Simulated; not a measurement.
# C2H6Al2: one molecule under many settings, part 2 of 2

Gaussian basis; the settings change from run to run. The steps go on from the part before.

**6. B97M-V/def2-SVPD**

Options: unrestricted orbitals, the search for lower states set to light.

Contents of in.yaml:

```yaml
crystal:
  periodic: [false, false, false]
  atoms:
    - {symbol: C, position_ang: [-1.195187, 0.750541, -0.306180]}
    - {symbol: C, position_ang: [-0.011457, -0.155639, -0.056694]}
    - {symbol: Al, position_ang: [0.793509, -1.132948, 1.435854]}
    - {symbol: Al, position_ang: [1.891675, -0.289232, -0.563557]}
    - {symbol: H, position_ang: [-1.096709, 1.663416, 0.286791]}
    - {symbol: H, position_ang: [-1.280447, 1.060212, -1.352721]}
    - {symbol: H, position_ang: [-2.146481, 0.290631, -0.019889]}
    - {symbol: H, position_ang: [-0.081374, -1.122688, -0.654343]}
    - {symbol: H, position_ang: [0.408237, -1.451596, 2.951006]}
    - {symbol: H, position_ang: [2.801434, 0.336101, -1.717564]}
basis:
  gaussian: {orbitals: def2-SVPD}
magnetization: {spin_polarized: true, initial_magnetization: 0}
hamiltonian: {xc: {name: B97M-V}}
scf: {lower_state_search: light}
```

On the command line:

```sh
$ dft run in.yaml --threads 2 --pin off --events-out ev --progress --plain --max-ram 4352MiB
```

Standard output, cut to the lines that bear on the results:

```text
Functional definition: B97M-V
  name "B97M-V"
  cite "Mardirossian & Head-Gordon, J. Chem. Phys. 142, 074111 (2015) doi:10.1063/1.4907719"
  cite "Becke, J. Chem. Phys. 107, 8554 (1997) doi:10.1063/1.475007"
  cite "Vydrov & Van Voorhis, J. Chem. Phys. 133, 244103 (2010) doi:10.1063/1.3521275"
  # Of w^i u^j: cxij and so on, Table III.
[...]
  gx(w, u) = cx00 + cx01*u + cx02*u^2 + (cx10 + cx11*u)*w
  gss(w, u) = css00 + css02*u^2 + css10*w + (css32*w^3 + css42*w^4)*u^2
  gos(w, u) = cos00 + cos01*u + cos03*u^3 + cos10*w + cos32*w^3*u^2
[...]
      + integral(e_c_pw_mod_opposite_spin*gos(b97_w_opposite, b97_u_opposite)) + vv10(b, c)
1180 factors; their error is unknown
[...]
mean field -15355.03220813 eV, -564.2870256342 hartree, gradient 8.9e-5 eV, S^2 0.000000; 0 other end points of the search recorded, 0 dependent functions left out
reference -15355.03228942 eV, -564.2870286215 hartree; 22, 22 occupied and 114, 114 virtual orbitals, 1180 factors
Total energy: -15355.03228942 eV, -564.2870286215 hartree
```

It took 13 s on 2 threads of Intel Xeon Platinum 8375C at 2.90GHz, shared host; peak memory 0.4 GiB.

⟨S²⟩ 0.000.

**7. r2SCAN/aug-pcseg-2**

Options: atoms shaken by 0.03 Å, high accuracy, the search for lower states set to full.

Contents of in.yaml:

```yaml
crystal:
  periodic: [false, false, false]
  atoms:
    - {symbol: C, position_ang: [-1.208959, 0.794043, -0.254941]}
    - {symbol: C, position_ang: [-0.030787, -0.156033, -0.066516]}
    - {symbol: Al, position_ang: [0.784529, -1.153279, 1.466603]}
    - {symbol: Al, position_ang: [1.885200, -0.257904, -0.605580]}
    - {symbol: H, position_ang: [-1.073698, 1.688593, 0.297298]}
    - {symbol: H, position_ang: [-1.281708, 1.045764, -1.355596]}
    - {symbol: H, position_ang: [-2.100879, 0.282946, 0.005421]}
    - {symbol: H, position_ang: [-0.003169, -1.115914, -0.661017]}
    - {symbol: H, position_ang: [0.386947, -1.437097, 2.941046]}
    - {symbol: H, position_ang: [2.833370, 0.315551, -1.669130]}
basis:
  gaussian: {orbitals: aug-pcseg-2}
hamiltonian: {xc: {name: r2SCAN}}
accuracy: high
scf: {lower_state_search: full}
output: {forces: true}
```

Launched as before.

Standard output, cut to the lines that bear on the results:

```text
Functional definition: r2SCAN
  name "r2SCAN"
  cite "Furness, Kaplan, Ning, Perdew & Sun, J. Phys. Chem. Lett. 11, 8208 (2020) doi:10.1021/acs.jpclett.0c02405"
  cite "Furness, Kaplan, Ning, Perdew & Sun, J. Phys. Chem. Lett. 11, 9248 (2020) doi:10.1021/acs.jpclett.0c03077"
  parent r2scan
[...]
4987 factors; integrals over basis functions are off by at most 3.6e-9 eV
[...]
mean field -15361.91526760 eV, -564.5399734041 hartree, gradient 6.9e-8 eV, S^2 0.000000; 0 other end points of the search recorded, 0 dependent functions left out
[...]
reference -15361.91527073 eV, -564.5399735191 hartree; 22, 22 occupied and 308, 308 virtual orbitals, 4987 factors
Total energy: -15361.91527073 eV, -564.5399735191 hartree
Atom 0 at    -1.208959     0.794043    -0.254941 Å, force     1.015479    -1.196486    -2.558609 eV/Å
Atom 1 at    -0.030787    -0.156033    -0.066516 Å, force     0.928444     0.403887     0.925104 eV/Å
Atom 2 at     0.784529    -1.153279     1.466603 Å, force     0.267346     0.414583    -1.299779 eV/Å
Atom 3 at     1.885200    -0.257904    -0.605580 Å, force    -0.741098    -0.560299     1.206704 eV/Å
Atom 4 at    -1.073698     1.688593     0.297298 Å, force     0.029391     0.776900     0.575781 eV/Å
Atom 5 at    -1.281708     1.045764    -1.355596 Å, force    -0.143235     0.084953     1.093437 eV/Å
Atom 6 at    -2.100879     0.282946     0.005421 Å, force    -1.129208    -0.119670     0.420488 eV/Å
Atom 7 at    -0.003169    -1.115914    -0.661017 Å, force    -0.493635    -0.108825    -0.266472 eV/Å
Atom 8 at     0.386947    -1.437097     2.941046 Å, force    -0.164518    -0.070343     0.532954 eV/Å
Atom 9 at     2.833370     0.315551    -1.669130 Å, force     0.431034     0.375300    -0.629608 eV/Å
Dipole moment:    -0.122003     0.095430    -0.064234 e Å
```

Wall time 65 s (2 threads of Intel Xeon Platinum 8375C at 2.90GHz, shared host); peak memory 3.4 GiB.

Largest force 3.002 eV/Å, dipole 0.81 D.

**8. BLYP/STO-3G**

Set apart from the defaults: atoms shaken by 0.15 Å.

Contents of in.yaml:

```yaml
crystal:
  periodic: [false, false, false]
  atoms:
    - {symbol: C, position_ang: [-1.058756, 1.026802, -0.093135]}
    - {symbol: C, position_ang: [0.162624, -0.400807, 0.275645]}
    - {symbol: Al, position_ang: [1.031366, -1.256193, 1.370524]}
    - {symbol: Al, position_ang: [1.759071, -0.083088, -0.530961]}
    - {symbol: H, position_ang: [-1.073112, 1.535563, 0.382937]}
    - {symbol: H, position_ang: [-1.256046, 0.880859, -1.320108]}
    - {symbol: H, position_ang: [-2.198736, 0.104677, 0.016304]}
    - {symbol: H, position_ang: [-0.136526, -1.106258, -0.891919]}
    - {symbol: H, position_ang: [0.179422, -1.266474, 2.875989]}
    - {symbol: H, position_ang: [2.835691, 0.390955, -1.538760]}
basis:
  gaussian: {orbitals: STO-3G}
hamiltonian: {xc: {name: BLYP}}
output: {forces: true}
```

The command is unchanged.

Standard output, cut to the lines that bear on the results:

```text
Functional definition: BLYP
  name "BLYP"
  cite "Becke, Phys. Rev. A 38, 3098 (1988) doi:10.1103/PhysRevA.38.3098"
  cite "Lee, Yang & Parr, Phys. Rev. B 37, 785 (1988) doi:10.1103/PhysRevB.37.785"
[...]
409 factors; integrals over basis functions are off by at most 7.5e-5 eV
[...]
mean field -15160.32996077 eV, -557.1318500177 hartree, gradient 2.6e-5 eV, S^2 0.000000; 0 other end points of the search recorded, 0 dependent functions left out
[...]
reference -15160.33023563 eV, -557.1318601186 hartree; 22, 22 occupied and 12, 12 virtual orbitals, 409 factors
Total energy: -15160.33023563 eV, -557.1318601186 hartree
Atom 0 at    -1.058756     1.026802    -0.093135 Å, force    -3.133585   -50.665185   -40.631664 eV/Å
Atom 1 at     0.162624    -0.400807     0.275645 Å, force   -10.045273     7.454412   -10.713604 eV/Å
Atom 2 at     1.031366    -1.256193     1.370524 Å, force     3.897847    -5.109392     8.172776 eV/Å
Atom 3 at     1.759071    -0.083088    -0.530961 Å, force     3.392917    -1.187982     0.018882 eV/Å
Atom 4 at    -1.073112     1.535563     0.382937 Å, force    -1.366309    41.469143    37.007980 eV/Å
Atom 5 at    -1.256046     0.880859    -1.320108 Å, force     1.471979     2.452126     3.825268 eV/Å
Atom 6 at    -2.198736     0.104677     0.016304 Å, force     3.480963     3.924373     0.703003 eV/Å
Atom 7 at    -0.136526    -1.106258    -0.891919 Å, force     1.289171     1.610045     3.264150 eV/Å
Atom 8 at     0.179422    -1.266474     2.875989 Å, force     1.663577    -0.072063    -1.781130 eV/Å
Atom 9 at     2.835691     0.390955    -1.538760 Å, force    -0.651288     0.124523     0.134341 eV/Å
Dipole moment:     0.579652    -0.124683    -0.471867 e Å
```

It took 1.1 s on 2 threads of Intel Xeon Platinum 8375C at 2.90GHz, shared host.

Largest force 65.021 eV/Å, dipole 3.64 D.

**9. r2SCAN50/cc-pVDZ**

Set apart from the defaults: finite nuclei, D3(BJ) with three-body dispersion.

Contents of in.yaml:

```yaml
crystal:
  periodic: [false, false, false]
  atoms:
    - {symbol: C, position_ang: [-1.195187, 0.750541, -0.306180]}
    - {symbol: C, position_ang: [-0.011457, -0.155639, -0.056694]}
    - {symbol: Al, position_ang: [0.793509, -1.132948, 1.435854]}
    - {symbol: Al, position_ang: [1.891675, -0.289232, -0.563557]}
    - {symbol: H, position_ang: [-1.096709, 1.663416, 0.286791]}
    - {symbol: H, position_ang: [-1.280447, 1.060212, -1.352721]}
    - {symbol: H, position_ang: [-2.146481, 0.290631, -0.019889]}
    - {symbol: H, position_ang: [-0.081374, -1.122688, -0.654343]}
    - {symbol: H, position_ang: [0.408237, -1.451596, 2.951006]}
    - {symbol: H, position_ang: [2.801434, 0.336101, -1.717564]}
basis:
  gaussian: {orbitals: cc-pVDZ, nuclear_model: gaussian}
hamiltonian: {xc: {name: r2SCAN50}, dispersion: d3bjatm}
output: {forces: true}
```

Same command.

Standard output, cut to the lines that bear on the results:

```text
Functional definition: r2SCAN50
  name "r2SCAN50"
  cite "Bursch, Neugebauer, Ehlert & Grimme, J. Chem. Phys. 156, 134105 (2022) doi:10.1063/5.0086040"
  cite "Furness, Kaplan, Ning, Perdew & Sun, J. Phys. Chem. Lett. 11, 8208 (2020) doi:10.1021/acs.jpclett.0c02405"
  cite "Furness, Kaplan, Ning, Perdew & Sun, J. Phys. Chem. Lett. 11, 9248 (2020) doi:10.1021/acs.jpclett.0c03077"
  parent r2scan
[...]
883 factors; integrals over basis functions are off by at most 1.3e-3 eV
[...]
mean field -15359.94271691 eV, -564.4674835033 hartree, gradient 4.5e-5 eV, S^2 0.000000; 0 other end points of the search recorded, 0 dependent functions left out
[...]
reference -15359.94272580 eV, -564.4674838302 hartree; 22, 22 occupied and 72, 72 virtual orbitals, 883 factors
Total energy: -15360.01638348 eV, -564.4701907000 hartree
Atom 0 at    -1.195187     0.750541    -0.306180 Å, force     0.031268    -0.042599    -0.005776 eV/Å
Atom 1 at    -0.011457    -0.155639    -0.056694 Å, force    -0.137895     0.034330    -0.067534 eV/Å
Atom 2 at     0.793509    -1.132948     1.435854 Å, force     0.000326    -0.019382     0.175623 eV/Å
Atom 3 at     1.891675    -0.289232    -0.563557 Å, force     0.137975     0.074033    -0.087398 eV/Å
Atom 4 at    -1.096709     1.663416     0.286791 Å, force     0.003592    -0.029042    -0.015470 eV/Å
Atom 5 at    -1.280447     1.060212    -1.352721 Å, force     0.008587    -0.012806     0.038687 eV/Å
Atom 6 at    -2.146481     0.290631    -0.019889 Å, force     0.038286     0.013316    -0.006559 eV/Å
Atom 7 at    -0.081374    -1.122688    -0.654343 Å, force    -0.055383     0.038981    -0.001329 eV/Å
Atom 8 at     0.408237    -1.451596     2.951006 Å, force     0.021211    -0.005708    -0.088679 eV/Å
Atom 9 at     2.801434     0.336101    -1.717564 Å, force    -0.047967    -0.051123     0.058435 eV/Å
Dipole moment:    -0.084883     0.012057    -0.044569 e Å
```

Wall time 3.6 s (2 threads of Intel Xeon Platinum 8375C at 2.90GHz, shared host).

Largest force 0.179 eV/Å, dipole 0.46 D.

**10. The runs in one table**

```csv
level,charge,multiplicity,geometry,functions,energy (eV),time
r2SCAN50/aug-cc-pVDZ,0,1,relaxed,154,-15360.153,12 s
wB97M-V/ANO-RCC-VTZP,-1,2,shaken,212,-15387.299,76 s
B3LYP5/aug-pcseg-2,0,1,relaxed,330,-15362.040,4.5 s
B3LYP5/cc-pVDZ,0,1,"shaken, point charge",94,-15358.835,1.7 s
B97M-V/def2-SVPD,0,1,relaxed,136,-15355.032,13 s
r2SCAN/aug-pcseg-2,0,1,shaken,330,-15361.915,65 s
BLYP/STO-3G,0,1,shaken,34,-15160.330,1.1 s
r2SCAN50/cc-pVDZ,0,1,relaxed,94,-15360.016,3.6 s
```

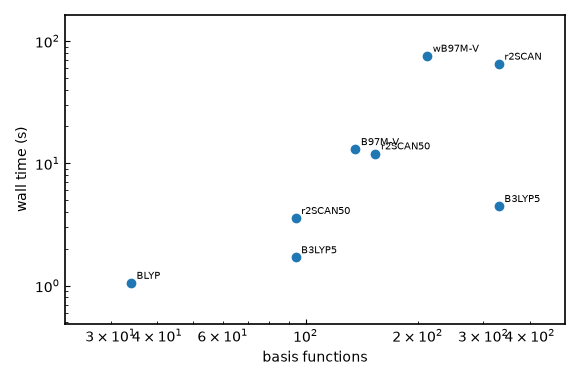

Wall time against the number of basis functions (shared host).

**11. What came out**

What follows sums up all 2 parts.

```
                                         quantity                       value
                                             runs                           8
                                         quickest          BLYP/STO-3G, 1.1 s
                                          slowest  wB97M-V/ANO-RCC-VTZP, 76 s
spread of total energies, same state and geometry                      7.0 eV
                  dipole, same state and geometry              0.43 to 0.46 D
```

What this shows: Run time spans a factor of 72, from BLYP/STO-3G to wB97M-V/ANO-RCC-VTZP. The jobs differ in tasks and options as well as level. The totals spread over 7 eV; they can't be compared across methods or bases. At the PBE0-D4/def2-TZVP geometry and in the same state, runs without warnings or point charges leave forces up to 0.28 eV/Å (B3LYP5/aug-pcseg-2), against 65.0 eV/Å where the atoms were moved.
